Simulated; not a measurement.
# Na₂S: filled and empty states in two spectra

Na₂S (space group Fm3̄m, No. 225), with a = 6.547 Å. Computed with PBE (a plane-wave cutoff of 420 eV and 8 × 8 × 8 k-points); the density of states was taken on 12 × 12 × 12 k-points. Each shell's density of states is weighted with its atomic cross section and its angular factor (unpolarised light, analyser at 60°) and broadened (Gaussian of 0.35 eV, Lorentzian of 0.05 eV growing by 0.05 eV per eV of depth). The inverse spectrum is the broadened density of empty states without matrix elements.

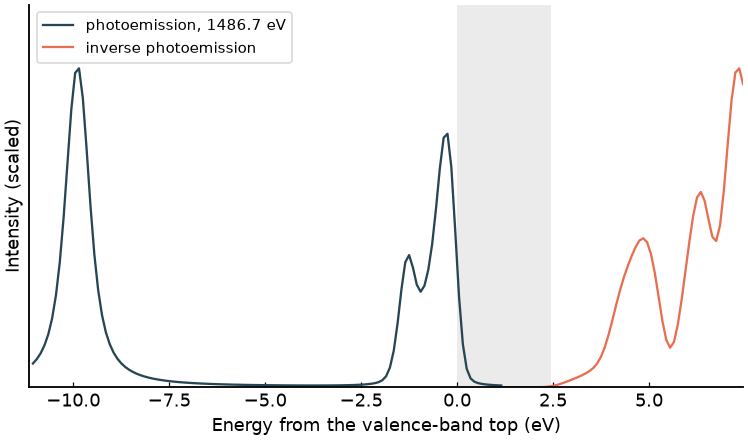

The levels leave a gap of 2.5 eV (shaded). Read at a tenth of each curve's maximum in the plot, the two spectra stand 3.6 eV apart: broadening carries the photoemission edge 0.2 eV into the gap and the inverse spectrum sets in 1.3 eV above the lowest empty state, since few states lie there. By the density of states the highest filled states are almost purely S 3p (94 %); the lowest empty ones are a mix of Na 3s (57 %), S 3s (18 %) and S 3p (15 %). Weighted with their cross sections, the filled states in the plot are a mix of S 3s (57 %) and S 3p (41 %).

PBE as a rule gives too small a gap.

Run time: 4.5 s on 2 threads of Arm Neoverse V2, shared host (SCF, bands and DOS, PBE, Na2S, 3 atoms, k-mesh 8×8×8, cutoff 420 eV, dense mesh 12×12×12).
